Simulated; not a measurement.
# RbBr: from ε₂ to the dielectric constant ε∞

RbBr, cubic, space group Fm3̄m (No. 225), a = 6.850 Å. The program computed the response with PBEsol, for independent particles, on a mesh of 8 × 8 × 8 k-points with the bands interpolated in between, with Gaussian lines of 0.17 eV full width.

By the Kramers–Kronig relation, ε₂ at all energies fixes ε₁ at zero, which with the ions held still is ε∞.

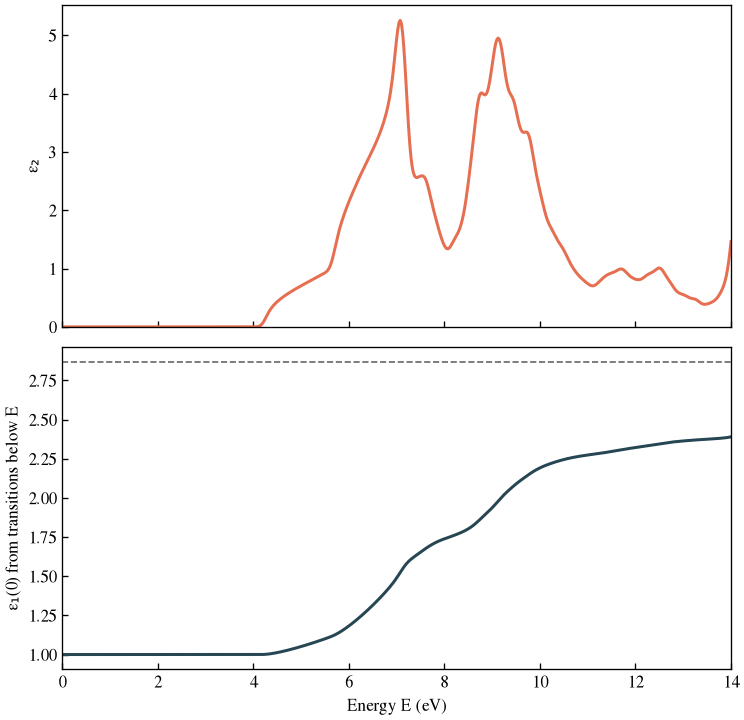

The lower curve adds up the transitions by ε₁(0) = 1 + (2/π) ∫ ε₂(E)/E dE, from zero to the energy on the axis. The dashed line marks where the run's own curve of ε₁ starts, 2.87. Half of what exceeds 1 is reached at 9.0 eV; transitions above 12 eV add 0.55. The integral ends at 2.39; the missing 0.48 belongs to transitions beyond the plot. Weighted with E instead of 1/E, the same integral counts electrons: up to 14 eV it comes to 5.6 electrons for each RbBr.

Without local fields ε∞ as a rule comes out larger than with them. The attraction between electron and hole is left out; with a gap this wide it binds excitons that shape the first part of a measured spectrum. PBEsol as a rule gives too small a gap, and with it too large a dielectric constant.

Cost of the run (SCF, optical response and bands, PBEsol, RbBr, 2 atoms, k-mesh 6×6×6, cutoff 420 eV, dense mesh 8×8×8): 4.2 s of wall time on 4 threads of Intel Xeon Platinum 8488C (Sapphire Rapids), shared host.
